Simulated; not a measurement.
# The crystal structure of PbClF

PbClF in the tetragonal space group P4/nmm, with a = 4.007 Å and c = 7.081 Å. Cell and atoms were relaxed with LDA.

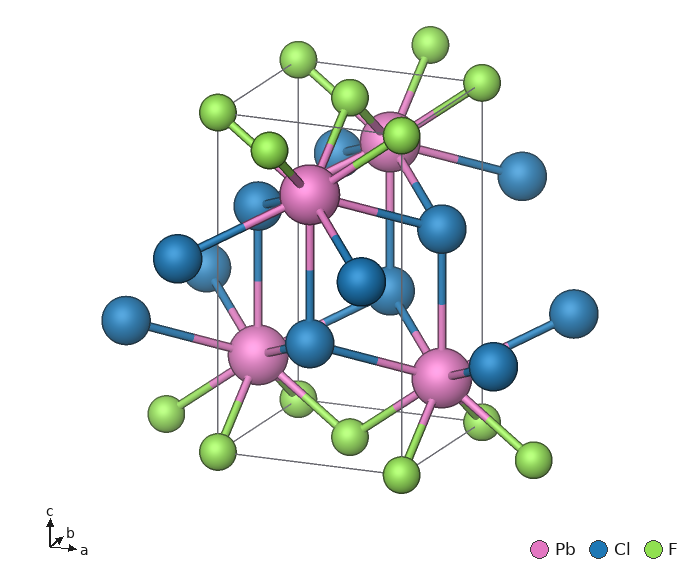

The frame is the conventional cell. Atoms beyond the cell are drawn where they complete the neighbours of those inside.

Around each Pb lie five Cl and four F, at the corners of a distorted tricapped trigonal prism, four at 2.49 Å and five at 3.01–3.11 Å. Each Cl is bound to five Pb. Each F is bound to four Pb. Taken together, the bonds run through the whole crystal in three dimensions.

With 2 formula units in a cell of 113.7 Å³ the density is 7.64 g/cm³.

Cost of the run (cell relaxation, LDA, spin-orbit, PbClF, 6 atoms, k-mesh 6×6×4, cutoff 420 eV): 2.3 min of wall time on 4 threads of Arm Neoverse V1, shared host.
